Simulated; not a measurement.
# The crystal structure of BeH₂O₂

BeH₂O₂, orthorhombic, space group P2₁2₁2₁ (No. 19), with a = 4.433 Å, b = 4.597 Å and c = 6.939 Å. The picture shows the structure after relaxing cell and atoms with PBEsol.

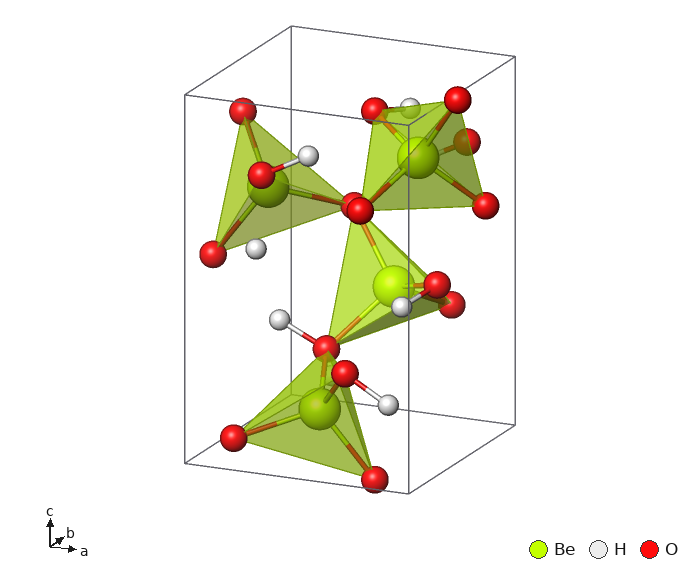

The Be atoms sit inside the shaded polyhedra. Thin lines mark the conventional cell. Atoms beyond the cell are drawn where they complete the neighbours of those inside.

Around each Be lie four O, at the corners of a tetrahedron, 1.62–1.66 Å away. Each H has one O neighbour, 1.00 Å away. The BeO₄ tetrahedra share corners with one another. Each O is bound to two Be and one H. The bonds link all atoms into one three-dimensional net.

The conventional cell holds 4 formula units in 141.4 Å³, which makes a density of 2.02 g/cm³. Whether BeH₂O₂ takes this structure at room conditions isn't tested here.

The run (cell relaxation, PBEsol, BeH2O2, 20 atoms, k-mesh 6×6×4, cutoff 420 eV) took 3.1 min on 1 thread of Arm Neoverse V2, shared host.
